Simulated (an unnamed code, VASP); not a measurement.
**CdS (Hawleyite): VASP beside the unnamed code**

One calculation is typed for both programs; each brings its own data sets and cutoff. How far apart do they land?

Program: the unnamed code. Level of theory: plane waves, with VASP 6.6.1 beside it; single point at LDA and band structure at LDA. Results are calculated unless marked as measured.

## Step 1: Set-up

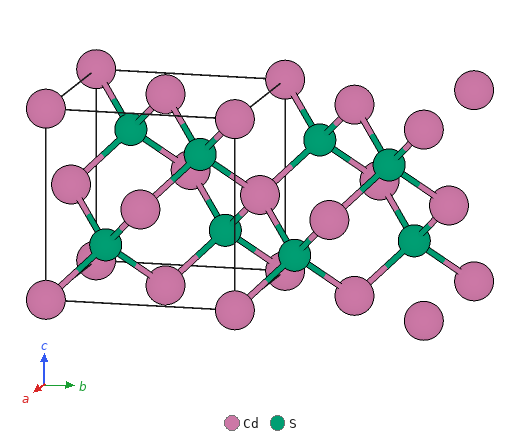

Start, viewed slightly off an axis; cadmium pink, sulfur teal. 1×2×1 cells are drawn. This picture shows the conventional cell, with its axes. Bonds to atoms that aren't drawn are left out. Some periodic images of atoms are drawn too.

## Step 2: unnamed code: single point, LDA

The unnamed code runs on its default PAW (the set named soft_2) files.

With cell and atoms fixed, the geometry can't cause a difference; cores, projectors, grids and the points listed under the comparison can.

Contents of input.yaml:

```yaml
crystal:
  lattice:
    - [0.0, 2.9165, 2.9165]
    - [2.9165, 0.0, 2.9165]
    - [2.9165, 2.9165, 0.0]
  atoms:
    - { symbol: Cd, position: [0.0, 0.0, 0.0] }
    - { symbol: S, position: [0.25, 0.25, 0.25] }
hamiltonian:
  xc: lda
  pseudopotentials: { kind: paw }
kpoints:
  mp_grid: { grid: [7, 7, 7] }
scf:
  occupations: { method: fermi_dirac, width: 0.05 }
  n_extra_bands: 4
output:
  forces: true
  stress: true
  eigenvalues: true
```

On the command line:

```console
$ dft run input.yaml --threads 2 --pin off --max-ram 4608MiB --backend cpu --events-out ev --progress --plain --runs-dir out
```

Numbers of over 12 decimals in the logs are rounded to 6 here.

Log:

```text
scf.n_extra_bands = 4 over 13 filled bands (N_el = 26.0): the run solves 17 bands
Engine: dft, aarch64-unknown-linux-gnu
Pseudopotentials: kind: paw
Pseudopotential: Cd, paw, valence charge 20, recommended cutoff 420 eV (normal), Cd.paw
Pseudopotential: S, paw, valence charge 6, recommended cutoff 420 eV (normal), S.paw
Functional definition: SPW92
  exchange = slater_x
  correlation = pw_c
Crystal: 2 atoms, lattice volume = 49.615 Å³
Basis set: ecut = 420 eV, 941 PW (Γ)
Bands: 17, of which v1, the nominal top of the filled ones, is band 13 counted from 1 (12 counted from 0)
Symmetry: 24 space group operations
Space group: F-43m (ITA 216), of the structure as read, at distance tolerance 3.7e-5 Å
k-points: 20 of 343 (time reversal used)
Non-local potential: Cd, projectors of the file, l = 0: 3, l = 1: 2, l = 2: 2, l = 3: 1
Non-local potential: S, projectors of the file, l = 0: 2, l = 1: 2, l = 2: 2
PAW form: soft (Blöchl's): semilocal exchange-correlation on the pseudo side does not see the compensation charge
PAW frozen core: Cd, regenerated for the run's functional, and the local potential with it (the file was generated under x = pbe(κ = 0.804, μ = 0.219515), c = pbe(β = 0.066725))
PAW frozen core: S, regenerated for the run's functional, and the local potential with it (the file was generated under x = pbe(κ = 0.804, μ = 0.219515), c = pbe(β = 0.066725))
PAW one-centre angular grid: Cd, 590 points (default); XC on 64 Gauss nodes
PAW one-centre angular grid: S, 110 points (default); XC on 64 Gauss nodes
Initial density: superposition of atomic densities (neutral atoms: chi_scale 0, normalization atom), corrected by the library's trained network
Initial wavefunctions: pseudopotential atomic-orbital guess
Functional: x = slater, c = lda
SCF iter   1: F=—  HF=-8988.639907 eV  |F-HF|=—  |Δ(HF+E_count)|=         —  Δρ=8.37e-3  dr2=3.46e-2  ethr=1.77e-3  ⟨swp⟩=5.6  Hψ=1699  notcnv=0
preconditioner: auto → none  [insulator: Δε(μ)=0.763 eV  Ē_g=12.133 eV  σ=0.050 eV  W_gap=1.00  n_scr=14 (ndim 8)  ℏωp=22.4 eV  f_vac=0.128  D(μ)=0.00/eV (n_scr^D=0)  ε∞_Penn≈4.4]
SCF iter   2: F=—  HF=-8988.629282 eV  |F-HF|=—  |Δ(HF+E_count)|=   1.06e-2  Δρ=2.56e-3  dr2=1.42e-3  ethr=1.33e-4  ⟨swp⟩=2.1  Hψ=739  notcnv=0
SCF iter   3: F=—  HF=-8988.628833 eV  |F-HF|=—  |Δ(HF+E_count)|=   4.49e-4  Δρ=1.13e-3  dr2=2.94e-4  ethr=5.45e-6  ⟨swp⟩=2.0  Hψ=514  notcnv=0
SCF iter   4: F=—  HF=-8988.628745 eV  |F-HF|=—  |Δ(HF+E_count)|=   8.78e-5  Δρ=5.58e-5  dr2=6.77e-7  ethr=1.13e-6  ⟨swp⟩=1.0  Hψ=340  notcnv=0
SCF iter   5: F=—  HF=-8988.628715 eV  |F-HF|=—  |Δ(HF+E_count)|=   3.02e-5  Δρ=1.59e-5  dr2=7.02e-8  ethr=2.60e-9  ⟨swp⟩=2.0  Hψ=600  notcnv=0
SCF iter   6: F=-8988.628715 eV  HF=-8988.628715 eV  |F-HF|=1.88e-8  |Δ(HF+E_count)|=   2.11e-8  Δρ=5.28e-6  dr2=2.14e-8  ethr=2.70e-10  ⟨swp⟩=2.0  Hψ=1166  notcnv=0
SCF 1 converged in 6 iterations: F = -8988.628715 eV  dr2 = 2.14e-8
  greatest PAW one-centre occupation: 1.000 electrons in one spin orbital (limit 2), on the Cd atom at site 0 (counted from 0), in its partial waves of l = 0
SCF converged after 6 iterations
Free energy (F): -8988.628715 eV
Harris-Foulkes:  -8988.628715 eV  (|F-HF|=1.88e-8)
Internal energy: -8988.628713 eV  (E = F + TS)
E sigma→0 (E₀):  -8988.628714 eV
Entropy (-TS):   -0.000002 eV (-0.001 meV/atom)
Fermi energy:    7.093730 eV
--- Per-component energies (eV) ---
  E_band       = -513.727697
  E_kinetic    = 611.778042
  E_local      = -4017.875642  (includes V_loc(G=0)·N_el)
  E_nonlocal   = 70.447160
  E_hartree    = 1838.774860
  E_xc         = -271.360511
  E_vxc        = -308.598605  (∫ρ·V_xc dr)
  E_paw        = -4516.331102  (= ΣΔE_a)
  E_vpaw       = -547.020538  (= ΣTr[D̂ρ^β])
  E_aug_tail   = 0.000013  (compensation charges beyond the density's cutoff)
  E_ewald      = -2704.981299
  E_core_change = 0.919766  (= ΣΔE_core)
  E_smearing   = -0.000002  (= −TS)
  E_closure    = 0.000000  (closes the sum)
  Σ components = -8988.628715   (vs F -8988.628715, Δ=0.00e0)
--- Forces (eV/Å), atoms counted from 1 ---
  atom   1  Cd     0.00000000     0.00000000    -0.00000000
  atom   2  S     -0.00000000     0.00000000     0.00000000
  max |Σ_I F_I| component: 5.55e-17 eV/Å
--- Stress (GPa, compression-positive) ---
       -2.456238       0.000000      -0.000000
       -0.000000      -2.456238       0.000000
       -0.000000       0.000000      -2.456238
  P = ⅓ Tr σ = -2.4562 GPa (-24.562 kbar)
--- Band table (eV; the first three rows and the last of 20) ---
  k-point 0: bands = [... 9 lower, -0.6458, 6.6290, 6.6290, 6.6290, 7.4923, 12.9657, 12.9657, 12.9657]
  k-point 1: bands = [... 9 lower, -0.6471, 5.3262, 6.4692, 6.4692, 8.5330, 12.6439, 13.2164, 13.2164]
  k-point 2: bands = [... 9 lower, -0.6374, 3.6419, 6.1392, 6.1392, 9.2810, 12.8314, 13.5141, 13.5141]
  k-point 19: bands = [... 9 lower, -0.0339, 2.6102, 4.0852, 4.8070, 11.3744, 12.0270, 13.7841, 14.8556]
```

Wall time 1.5 s (2 threads of Arm Neoverse N1, shared host); peak memory 0.28 GiB.

The run ends at a pressure of -2.46 GPa.

## Step 3: VASP: single point, LDA

The same cell, functional (in two slightly different forms), mesh and smearing now go to VASP, with its own data sets and cutoff.

Lines of VASP's logs that name or quote its potential files are left out.

Contents of INCAR:

```
SYSTEM = CdS
PREC = Accurate
ENCUT = 400
EDIFF = 1E-06
NELM = 100
ISMEAR = -1
SIGMA = 0.05
LREAL = .FALSE.
ALGO = Normal
GGA = CA
NBANDS = 15
LORBIT = 11
LWAVE = .FALSE.
LCHARG = .FALSE.
KPAR = 2
ISIF = 2
```

Contents of POSCAR:

```
CdS
1.0
    0.0000000000      2.9165000000      2.9165000000
    2.9165000000      0.0000000000      2.9165000000
    2.9165000000      2.9165000000      0.0000000000
Cd S
1 1
Direct
    0.0000000000      0.0000000000      0.0000000000
    0.2500000000      0.2500000000      0.2500000000
```

Contents of KPOINTS:

```
Automatic mesh
0
Gamma
7 7 7
0 0 0
```

The projector-augmented-wave data sets are Cd and S (LDA family, release 64).

On the command line:

```console
$ mpirun -np 2 vasp_std
```

Log:

```text
[banner, memory and clock lines left out]
running    2 mpi-ranks, on    1 nodes
 distrk:  each k-point on    1 cores,    2 groups
 distr:  one band on    1 cores,    1 groups

 POSCAR found type information on POSCAR CdS
 POSCAR found :  2 types and       2 ions
 LDA part: xc-table for (Slater(with rela. corr.)+CA(PZ))
 , standard interpolation
 POSCAR, INCAR and KPOINTS ok, starting setup
 FFT: planning ... GRIDC
 FFT: planning ... GRID_SOFT
 FFT: planning ... GRID
 WAVECAR not read
 entering main loop
       N       E                     dE             d eps       ncg     rms          rms(c)
DAV:   1     0.973999070023E+02    0.97400E+02   -0.78388E+03   608   0.888E+02
DAV:   2    -0.424878955140E+01   -0.10165E+03   -0.97210E+02   747   0.250E+02
DAV:   3    -0.788896603278E+01   -0.36402E+01   -0.36357E+01   719   0.497E+01
DAV:   4    -0.791114083596E+01   -0.22175E-01   -0.22173E-01   803   0.382E+00
DAV:   5    -0.791144520570E+01   -0.30437E-03   -0.30437E-03   712   0.418E-01    0.811E+00
DAV:   6    -0.742632220468E+01    0.48512E+00   -0.82008E-01   907   0.123E+01    0.643E+00
DAV:   7    -0.740061077952E+01    0.25711E-01   -0.16134E-01   705   0.302E+00    0.304E+00
DAV:   8    -0.739525869483E+01    0.53521E-02   -0.17414E-02   684   0.172E+00    0.232E-01
DAV:   9    -0.739479773997E+01    0.46095E-03   -0.20661E-03   768   0.727E-01    0.523E-02
DAV:  10    -0.739479072276E+01    0.70172E-05   -0.18499E-04   705   0.164E-01    0.589E-02
DAV:  11    -0.739480283502E+01   -0.12112E-04   -0.40665E-05   691   0.651E-02    0.129E-02
DAV:  12    -0.739479698670E+01    0.58483E-05   -0.19289E-05   914   0.599E-02    0.614E-03
DAV:  13    -0.739479713672E+01   -0.15003E-06   -0.14172E-06   601   0.884E-03
   1 F= -.73947971E+01 E0= -.73947963E+01  d E =-.157588E-05
```

Hardware: 2 MPI ranks of AMD EPYC 9R45 (Zen 5), shared host.

OUTCAR, selected parts (step 3):

```text
ion  position               nearest neighbor table
   1  0.000  0.000  0.000-   2 2.53   2 2.53   2 2.53   2 2.53
   2  0.250  0.250  0.250-   1 2.53   1 2.53   1 2.53   1 2.53

  LATTYP: Found a face centered cubic cell.
 ALAT       =     5.8330000000

 Subroutine GETGRP returns: Found 24 space group operations
 (whereof 24 operations were pure point group operations)

The static configuration has the point symmetry T_d .

 Found     20 irreducible k-points:

   k-points           NKPTS =     20   k-points in BZ     NKDIM =     20   number of bands    NBANDS=     15

   dimension x,y,z NGX =    28 NGY =   28 NGZ =   28
   dimension x,y,z NGXF=    56 NGYF=   56 NGZF=   56

   ENCUT  =  400.0 eV  29.40 Ry    5.42 a.u.   6.73  6.73  6.73*2*pi/ulx,y,z

   NELECT =      18.0000    total number of electrons

 k-points in reciprocal lattice and weights: Automatic mesh
   0.00000000  0.00000000  0.00000000       0.003
   0.14285714  0.00000000  0.00000000       0.023
   0.28571429  0.00000000  0.00000000       0.023
   0.42857143  0.00000000  0.00000000       0.023
   0.14285714  0.14285714  0.00000000       0.017
   0.28571429  0.14285714  0.00000000       0.070
   0.42857143  0.14285714  0.00000000       0.070
  -0.42857143  0.14285714  0.00000000       0.070
  -0.28571429  0.14285714  0.00000000       0.070
[...]
-0.42857143  0.42857143  0.14285714       0.070
  -0.28571429  0.42857143  0.14285714       0.070

 average (electrostatic) potential at core
       1 -40.1176       2 -89.8446

 E-fermi :   1.6067

 k-point     1 :       0.0000    0.0000    0.0000
  band No.  band energies     occupation
    ...
      5      -6.1622      2.00000
      6      -6.1622      2.00000
      7       1.1288      1.99986
      8       1.1288      1.99986
      9       1.1288      1.99986
     10       2.0187      0.00053
     11       7.4880      0.00000
     12       7.4880      0.00000
     13       7.4880      0.00000
     14      12.2052      0.00000
    ...

 k-point     2 :       0.1429    0.0000    0.0000
  band No.  band energies     occupation
    ...
      5      -6.1641      2.00000
      6      -6.1641      2.00000
      7      -0.1723      2.00000
      8       0.9682      1.99999
      9       0.9682      1.99999
     10       3.0558      0.00000
     11       7.1714      0.00000
     12       7.7410      0.00000
     13       7.7410      0.00000
     14      11.8179      0.00000
    ...

 k-point     3 :       0.2857    0.0000    0.0000
  band No.  band energies     occupation
    ...
      5      -6.1542      2.00000
      6      -6.1542      2.00000
      7      -1.8604      2.00000
      8       0.6375      2.00000
      9       0.6375      2.00000
     10       3.8023      0.00000
     11       7.3659      0.00000
     12       8.0376      0.00000
     13       8.0376      0.00000
     14      11.7984      0.00000
    ...

  Total       -0.7423712     -0.7423712     -0.7423712     -0.0000000     -0.0000000     -0.0000000
  in kB      -23.9726352    -23.9726352    -23.9726352     -0.0000000     -0.0000000     -0.0000000
  external PRESSURE =     -23.9726352 kB  Pullay stress =       0.0000000 kB

  energy-cutoff  :      400.00
  volume of cell :       49.62
      direct lattice vectors                 reciprocal lattice vectors
     0.000000000  2.916500000  2.916500000    -0.171438368  0.171438368  0.171438368
     2.916500000  0.000000000  2.916500000     0.171438368 -0.171438368  0.171438368
     2.916500000  2.916500000  0.000000000     0.171438368  0.171438368 -0.171438368

 POSITION                                       TOTAL-FORCE (eV/Angst)
 -----------------------------------------------------------------------------------
      0.00000      0.00000      0.00000        -0.000000      0.000000     -0.000000
      1.45825      1.45825      1.45825         0.000000     -0.000000      0.000000
 -----------------------------------------------------------------------------------
    total drift:                                0.000000      0.000000     -0.000000

  FREE ENERGIE OF THE ION-ELECTRON SYSTEM (eV)
  ---------------------------------------------------
  free  energy   TOTEN  =        -7.3947971367 eV

  energy  without entropy=       -7.3947955608  energy(sigma->0) =       -7.39479635

 total charge
# of ion       s       p       d       tot
------------------------------------------
    1        0.442   0.334   9.549  10.325
    2        1.324   2.373   0.000   3.697
--------------------------------------------------
tot          1.765   2.707   9.549  14.021

[... 3 further parts left out ...]
```

The run ends at a pressure of -2.40 GPa.

## Step 4: Side by side

Known differences besides the PAW data sets themselves: the two LDA forms differ slightly; the data sets hold 26 valence electrons in the unnamed code (default PAW (the set named soft_2) files) and 18 in VASP; the cutoff is 420 eV in the unnamed code and 400 eV in VASP; the unnamed code makes its cores anew for this functional, VASP keeps those of its LDA data sets. Total energies have different zeros and are not compared.

Both answers:

```
              quantity  unnamed  VASP  difference
        pressure (GPa)   -2.46  -2.40       -0.06
gap on the k mesh (eV)   0.863  0.890      -0.027
```

The unnamed code's pressure holds a Pulay correction of 0.02 GPa; VASP's holds none.

## Step 5: Looking for the cause

An all-electron run, which needs no data sets, serves as referee.

```
                              run  difference in gap on the k mesh (eV)
                         as above                                -0.027
The unnamed code's all-electron LAPW method                                -0.028
```

The further unnamed-code run took 9.1 s on 2 threads of Arm Neoverse N1, shared host.

## Step 6: VASP: band structure, LDA

Levels along a path test the potential and the projectors away from the mesh points.

Edit INCAR of step 3 so:

```diff
@@ -10,3 +10,3 @@
 GGA = CA
-NBANDS = 15
+NBANDS = 21
 LORBIT = 11
@@ -15,2 +15 @@
 KPAR = 2
-ISIF = 2
```

Contents of POSCAR:

```
CdS
1.0
   -0.0529870000      2.9355920000      2.8924540000
    2.9839480000     -0.0052190000      2.8446860000
    2.9548520000      2.8587280000      0.0238770000
Cd S
1 1
Direct
    0.0000000000      0.0000000000      0.0000000000
    0.2500000000      0.2500000000      0.2500000000
```

KPOINTS is that of step 3.

Contents of KPOINTS_OPT:

```
Line mode
16
Line-mode
Reciprocal
  0.00000000   0.50000000   0.00000000 X
  0.00000000   0.00000000   0.00000000 GAMMA

  0.00000000   0.00000000   0.00000000 GAMMA
  0.50000000   0.00000000   0.00000000 Y

  0.50000000   0.50000000   0.00000000 L
  0.00000000   0.00000000   0.00000000 GAMMA

  0.00000000   0.00000000   0.00000000 GAMMA
 -0.50000000  -0.50000000  -0.50000000 Z

 -0.50000000   0.00000000  -0.50000000 N
  0.00000000   0.00000000   0.00000000 GAMMA

  0.00000000   0.00000000   0.00000000 GAMMA
  0.00000000  -0.50000000  -0.50000000 M

  0.00000000   0.00000000  -0.50000000 R
  0.00000000   0.00000000   0.00000000 GAMMA
```

On the command line:

```console
$ mpirun -np 2 vasp_std
```

Log:

```text
[... set-up lines as in an earlier step ...]
 entering main loop
       N       E                     dE             d eps       ncg     rms          rms(c)
DAV:   1     0.976730136641E+02    0.97673E+02   -0.75802E+03  7608   0.635E+02
DAV:   2    -0.380700862172E+01   -0.10148E+03   -0.94418E+02  8287   0.193E+02
DAV:   3    -0.787748242838E+01   -0.40705E+01   -0.40480E+01  8796   0.402E+01
DAV:   4    -0.789879449803E+01   -0.21312E-01   -0.21309E-01  8075   0.288E+00
[...]
DAV:  11    -0.737895178581E+01   -0.83160E-05   -0.36858E-05  8112   0.346E-02    0.228E-02
DAV:  12    -0.737894926086E+01    0.25250E-05   -0.44661E-06  8723   0.225E-02    0.722E-03
DAV:  13    -0.737894934004E+01   -0.79187E-07   -0.94875E-07  5515   0.499E-03
   1 F= -.73789493E+01 E0= -.73789481E+01  d E =-.238494E-05
 Start KPOINTS_OPT (optional k-point list driver)
k-point batch [1-112\112]
       N       E                     dE             ncg
DAV:   1     0.440345115352E+04   -0.25965E+05     4904
DAV:   2    -0.727002631860E+04   -0.11673E+05     5451
DAV:   3    -0.775804798614E+04   -0.48802E+03     5637
DAV:   4    -0.776047737051E+04   -0.24294E+01     5431
DAV:   5    -0.776049740293E+04   -0.20032E-01     5768
DAV:   6    -0.776049765171E+04   -0.24878E-03     5496
DAV:   7    -0.776049765527E+04   -0.35529E-05     5119
DAV:   8    -0.776049765550E+04   -0.23310E-06     3736
```

(Part 1 of 2 ends here.)

[Lines on the potential files, build, host, timing and source positions are cut from VASP's logs without a mark.]

[Logs are printed without paths, hosts, clocks, repeated set-up lines and the standing remarks that a program may print on its own settings, such as how far it seeks lower states.]

[Hosts, paths, dates, database ids (printed as entryN), source tags and the programs' standing remarks are cut or masked in the printed files.]
